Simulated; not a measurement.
# BaF₂: the best doping with holes

Frankdicksonite (BaF₂) in the cubic space group Fm3̄m; a = 6.200 Å, at 300 K. The bands were computed in Quantum ESPRESSO with LDA on 16 × 16 × 16 k-points. The Boltzmann equation is solved for rigid bands with a constant relaxation time τ.

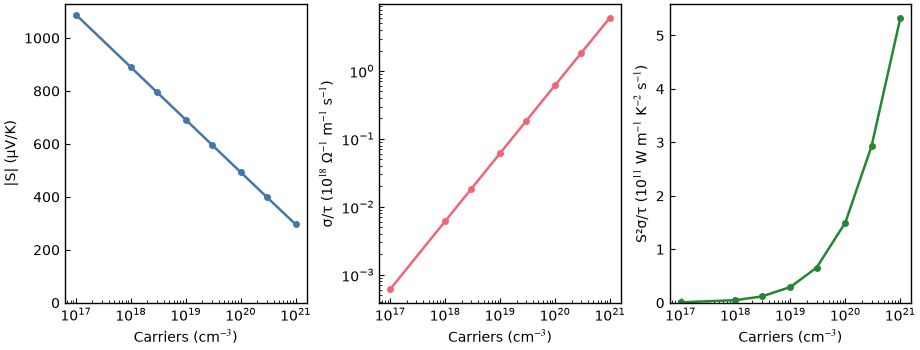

|S| falls with doping while the conductivity rises, so their combination S²σ has a best doping. Here S²σ/τ still rises at 10²¹ cm⁻³, the heaviest doping shown, where |S| is 296 µV/K. To turn this into a power factor one needs τ, which these bands don't give: with τ = 10 fs it would be 53 µW cm⁻¹ K⁻². A crystal with so wide a gap can hardly be doped like this; the curves show what its bands alone would give.

Wall times in the study that this comes from, which may hold more runs than are used here (Quantum ESPRESSO's pw.x, LDA, BaF2, 3 atoms, cutoff 84 Ry), all on 4 MPI ranks of Intel Xeon Platinum 8259CL at 2.50GHz (Skylake/Cascade Lake), shared host:

| run | k-mesh | dense mesh | runs | wall time |
| --- | --- | --- | --- | --- |
| SCF | 6×6×6 | – | 2 | 12 to 14 s each |
| states at fixed density | 16×16×16 | 16×16×16 | 1 | 64 s |
| bands at fixed density | – | – | 3 | 9 to 78 s each |

Each time is that of one step. Some steps read the files of earlier runs, which need not all be listed here.

[This study's Quantum ESPRESSO runs used version 7.5.]
